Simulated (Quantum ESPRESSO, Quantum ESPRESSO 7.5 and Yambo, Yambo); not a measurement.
## WS2 (2H monolayer): G0W0 with Yambo, start to end

Aim: the G0W0 gap of WS2 (2H monolayer) on PBE, step by step.

Method: PBE and many-body steps on it, plane waves, in Quantum ESPRESSO 7.5 and Yambo 5.3.0.

**Experimental background.**

- Gap 2.72 eV: quasiparticle gap from STS in WS2 area away from isolated Mo atoms; STS; 87 K; monolayer on graphite (“Microscopic basis for the band engineering of Mo1−xWxS2-based heterojunction”, 2015, pmc:4595798).

- Gap 2.14 eV: transport (quasiparticle) gap of monolayer from electron and hole threshold voltage difference; ionic liquid gated FET transport; 240 K; monolayer (exfoliated monolayer on SiO2/Si covered by DEME-TFSI ionic liquid) (“Mono- and Bilayer WS2 Light-Emitting Transistors”, 2014, arxiv:1403.7551).

- Gap 2.026 eV: optical gap, exciton PL peak directly after passivation; photoluminescence; 300 K; monolayer (exfoliated monolayer treated with 2-furanmethanethiol then Li-TFSI) on SiO2/Si (“Synchronized Photoluminescence and Electrical Mobility Enhancement in 2D WS2 through Sequence-Specific Chemical Passivation”, 2024, pmc:11673568).

- Gap 2.73 eV: single-particle (quasiparticle) direct gap at K; two-photon photoluminescence excitation; monolayer (mechanically exfoliated monolayer) (“Exciton Binding Energy of Monolayer WS2”, 2014, arxiv:1403.5108).

- Gap 1.99 eV: optical gap, neutral A exciton PL emission; photoluminescence, 532 nm excitation; monolayer (film from oxide precursor grown in Ar at 800 C, the higher optical quality sample) on Al2O3(0001) (“A Facile Strategy for the Growth of High-Quality Tungsten Disulfide Crystals Mediated by Oxygen-Deficient Oxide Precursors”, 2022, arxiv:2202.11400).

This is a selection; 30 further reports are not listed.

Most raw output is cut from this account.

## (1) Starting point

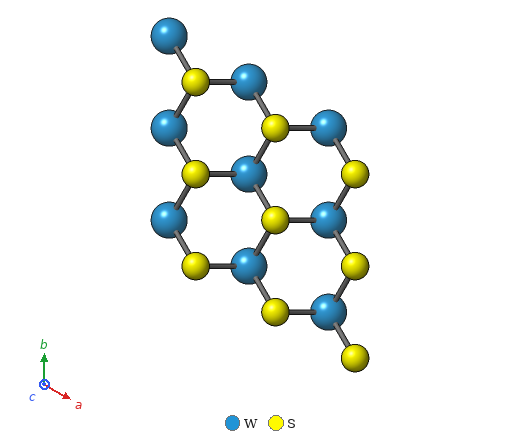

The starting structure, seen from above (tungsten blue, sulfur yellow). 3×3×1 cells are drawn.

The cell holds 3 atoms: 1 W and 2 S. Its edges and angles: a = 3.187 Å, b = 3.187 Å, c = 16.000 Å, α = 90.0°, β = 90.0°, γ = 120.0°. Vacuum lies along c.

The structure was relaxed with PBE. The runs that relaxed it are not among those shown. Spin-orbit coupling is left out unless a step names it.

## (2) Ground state

This step: Quantum ESPRESSO 7.5; DFT, PBE, plane waves, norm-conserving pseudopotentials.

The ground-state density comes first.

pw.in reads:

```
&control
  calculation = 'scf'
  prefix = 'x'
  outdir = 'o'
  pseudo_dir = 'pseudo'
/
&system
  ibrav = 0
  nat = 3
  ntyp = 2
  ecutwfc = 62.0
  nbnd = 18
  force_symmorphic = .true.
/
&electrons
  conv_thr = 1e-10
  electron_maxstep = 80
  mixing_beta = 0.5
/
ATOMIC_SPECIES
  W 183.84 W.upf
  S 32.06 S.upf
CELL_PARAMETERS angstrom
  3.1869316859 0.0000000000 0.0000000000
  -1.5934658430 2.7599638001 0.0000000000
  0.0000000000 0.0000000000 16.0000000000
ATOMIC_POSITIONS crystal
  W 0.3333333333 0.6666666667 0.5000000000
  S 0.6666666667 0.3333333333 0.5982131477
  S 0.6666666667 0.3333333333 0.4017868523
K_POINTS automatic
  12 12 1 0 0 0
```

Command:

```console
OMP_NUM_THREADS=1 mpirun -n 8 pw.x -nk 8 -in pw.in > pw.out
```

Elapsed: 12 s, on 8 MPI ranks of Arm Neoverse V1, shared host; peak memory 0.75 GiB; 93 s of CPU time.

Numbers from this step:

- total energy: -2667.1884 eV
- gap: 1.811 eV
- k of the valence top: 0.3333, 0.3333, 0
- k of the conduction bottom: 0.3333, 0.3333, 0
- least direct gap: 1.811 eV

The gap is direct, at (0.333, 0.333, 0.000).

## (3) Empty states on the mesh, 6×6×1 mesh, 79 bands

The sums over transitions need many empty states on a uniform mesh; this step solves for them.

pw.in: that of step 2 with these lines changed.

```diff
@@ -1,3 +1,3 @@
 &control
-  calculation = 'scf'
+  calculation = 'nscf'
   prefix = 'x'
@@ -11,3 +11,3 @@
   ecutwfc = 62.0
-  nbnd = 18
+  nbnd = 79
   force_symmorphic = .true.
@@ -15,5 +15,6 @@
 &electrons
-  conv_thr = 1e-10
+  conv_thr = 1e-9
   electron_maxstep = 80
-  mixing_beta = 0.5
+  diago_full_acc = .true.
+  diago_thr_init = 5e-6
 /
@@ -31,2 +32,2 @@
 K_POINTS automatic
-  12 12 1 0 0 0
+  6 6 1 0 0 0
```

Command:

```console
OMP_NUM_THREADS=1 mpirun -n 8 pw.x -nk 4 -in pw.in > pw.out
```

Elapsed: 6.9 s, on 8 MPI ranks; peak memory 0.61 GiB; 54 s of CPU time.

Numbers from this step:

| Quantity | Value |
| --- | --- |
| gap | 1.811 eV |
| k of the valence top | 0.3333, 0.3333, 0 |
| k of the conduction bottom | 0.3333, 0.3333, 0 |
| least direct gap | 1.811 eV |
| k points computed | 7 |
| lowest point of the top converged band, above the valence top | 32.10 eV |

On this mesh the gap is 1.811 eV.

## (4) Conversion and set-up

This step: Yambo 5.3.0; conversion and set-up on PBE, plane waves, norm-conserving pseudopotentials.

The states are converted to the many-body program's format and the q mesh is built.

Command:

```console
(cd o/x.save; p2y > p2y.log; mv SAVE ../..); yambo > setup.log
```

Hardware: 1 MPI rank.

## (5) Screening and self-energy, 6×6×1 mesh, 79 bands, screening to 108.8 eV

Now the one-shot GW correction: screening in the RPA, then the self-energy of the levels asked for.

This step: G0W0 on PBE, plane waves, norm-conserving pseudopotentials.

gw1.in reads:

```
HF_and_locXC
gw0
dyson
ppa
em1d
rim_cut
rim_w
RandQpts= 3000000
RandGvec= 100 RL
CUTGeo= "slab z"
RandGvecW= 9 RL
EXXRLvcs= 62 Ry
VXCRLvcs= 248 Ry
Chimod= "HARTREE"
% BndsRnXp
 1 | 79 |
%
NGsBlkXp= 8 Ry
% LongDrXp
 1 | 1 | 0 |
%
% GbndRnge
 1 | 79 |
%
DysSolver= "n"
ExtendOut
PPAPntXp= 27.21138 eV
% QPkrange
 7 | 7 | 12 | 15 |
 1 | 1 | 12 | 15 |
%
```

Command:

```console
OMP_NUM_THREADS=2 mpirun -n 4 yambo -F gw1.in -J gw1 -C gw1 > gw1.log
```

This step gave:

```yaml
g0w0_gap_on_the_points_computed: 2.857 eV
starting_gap_on_the_mesh: 1.811 eV
k_of_the_valence_top: 0.3333, 0.3333, 0
k_of_the_conduction_bottom: 0.3333, 0.3333, 0
least_direct_g0w0_gap_on_the_computed_points: 2.857 eV
z_at_the_valence_top: 0.7547
z_at_the_conduction_bottom: 0.7537
```

The gap on the mesh goes from 1.81 eV to 2.86 eV, a correction of +1.05 eV.

Limits: finite bands, cutoff and mesh; no spin-orbit coupling. v1 is the top filled band, c1 the lowest empty one. The levels before and after the correction (eV, zero at the valence-band top of each column):

```
           conduction bottom  valence top
Kohn-Sham               1.81         0.00
     G0W0               2.86         0.00
```

```
                        level  energy (eV)
Kohn-Sham  (0.333 0.333 0) v2       -2.370
Kohn-Sham  (0.333 0.333 0) v1        0.000
Kohn-Sham  (0.333 0.333 0) c1        1.811
Kohn-Sham  (0.333 0.333 0) c2        3.334
     G0W0  (0.333 0.333 0) v2       -2.950
     G0W0  (0.333 0.333 0) v1        0.000
     G0W0  (0.333 0.333 0) c1        2.857
     G0W0  (0.333 0.333 0) c2        4.292
```

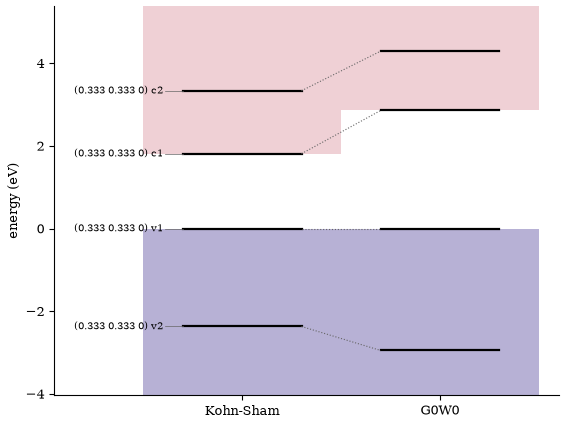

Levels before and after the correction. Shaded: valence and conduction bands.

## (6) Where the time went

Times are wall times on the hardware named with each run, good to a factor of about two.

```
                     step   time  memory (GiB)
             ground state   12 s          0.75
 empty states on the mesh  6.9 s          0.61
```

## (7) What came out

```json
{"PBE gap": "1.81 eV, direct", "G0W0 gap on the mesh": "2.86 eV", "GW settings": "6×6×1 mesh, 79 bands, screening to 108.8 eV, Godby-Needs plasmon pole", "known limits": "not at the basis limit; no spin-orbit coupling"}
```

**Reading.** G0W0 moves the gap on the mesh from 1.81 eV to 2.86 eV (+1.05 eV), with Z of 0.75 and 0.75 at the edges. Only 2 of the mesh's irreducible points were corrected, so a valley elsewhere could overtake. The dearest step here is «screening and self-energy». Against experiment, by G0W0@PBE: the gap of 2.86 eV lies +0.14 eV from the measured 2.72 eV (electronic, 87 K, on graphite, 2015); the gap of 2.86 eV lies +0.72 eV from the measured 2.14 eV (transport, 240 K, 2014); the direct gap of 2.86 eV lies +0.83 eV from the measured 2.026 eV (exciton, 300 K, on SiO2/Si, 2024); the direct gap of 2.86 eV lies +0.13 eV from the measured 2.73 eV (electronic, 2014); the direct gap of 2.86 eV lies +0.87 eV from the measured 1.99 eV (exciton, on Al2O3(0001), 2022). An exciton line or allowed optical edge lies below the quasiparticle gap by the binding energy; a forbidden edge can push the onset above it. The computed sheet is free-standing; a substrate or cover screens it further and lowers both gap and binding, while the exciton line moves little. The calculation has static nuclei and no excitons; a measured gap holds zero-point and thermal motion, which mostly lowers it. A miss this large is more than these effects usually give: the weak screening of a free sheet binds excitons tightly, and optical edges lie far under the quasiparticle gap. With atoms this heavy the missing spin-orbit coupling can matter too. Bands and cutoff are finite, so the gap is not at the basis limit. The miss can reach some tenths of an eV and take either sign; the mesh is an error of its own. In the G0W0 run levels were corrected at 2 k points alone, so a gap called «on the mesh» is the least over those, and an edge elsewhere would be missed.

[Paths, hosts, dates, memory and timing lines, banners, echoed tables and standing remarks are left out of the program output.]

[Logs are printed without paths, hosts, clocks, repeated set-up lines and the standing remarks that a program may print on its own settings, such as how far it seeks lower states.]

[Runs of the session that timed out or met a known fault of the program may be left out.]

[Hosts, paths, dates, database ids (printed as entryN), source tags and the programs' standing remarks are cut or masked in the printed files.]
